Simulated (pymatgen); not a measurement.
# The Debye–Waller factor in a powder pattern: Sr₂ScSbO₆

Sr₂ScSbO₆ (space group P2₁/c, No. 14); a = 5.772 Å, b = 5.752 Å, c = 9.964 Å and β = 125.3° (computed by DFT). The lines were computed for Cu Kα₁ radiation (1.5406 Å) by kinematic theory, once with the atoms at rest and then with B factors that average 0.56 Å², 1.13 Å² and 2.26 Å². Each pattern is scaled to its strongest line; the right panel compares each line with its height for atoms at rest, relative to the line at the lowest angle.

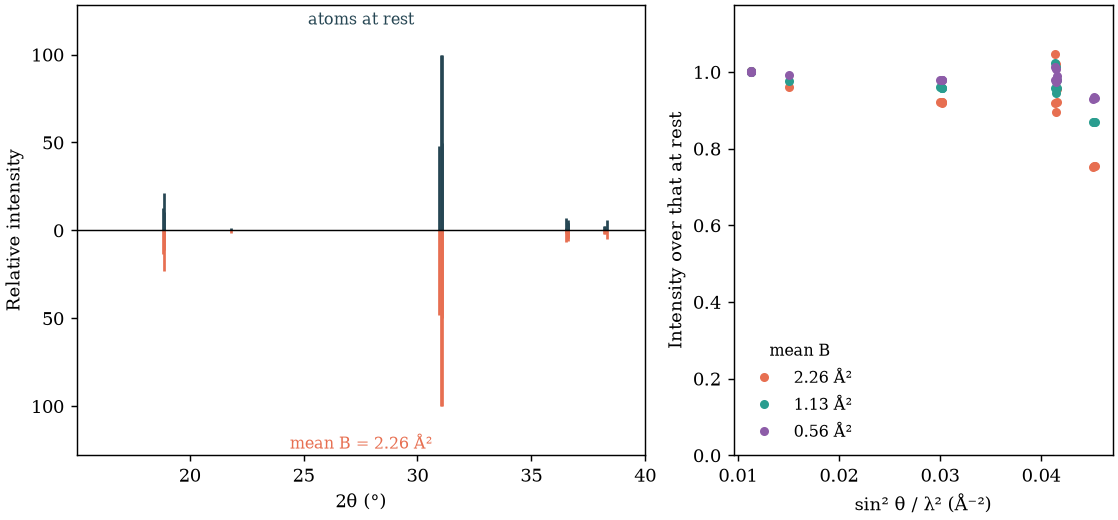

Thermal motion leaves every line where it is and weakens it by exp(−2B sin² θ/λ²), the more the higher the angle. (022) at 38.31°, the line at the highest angle that all runs share, keeps 75 % of its intensity when B averages 2.26 Å², measured against (100) at 18.83°. The formula with that mean B gives 86 %. The difference comes from the atoms' unlike B factors, which weigh differently in each line. The structure is taken as given: this run doesn't tell whether it is the form that the compound takes at room conditions.

Wall times of the underlying runs (pymatgen, X-ray powder pattern, Sr2ScSbO6): 4 runs, 1.2 to 1.3 s each, on 1 thread of AMD EPYC 9R45 (Zen 5), shared host.
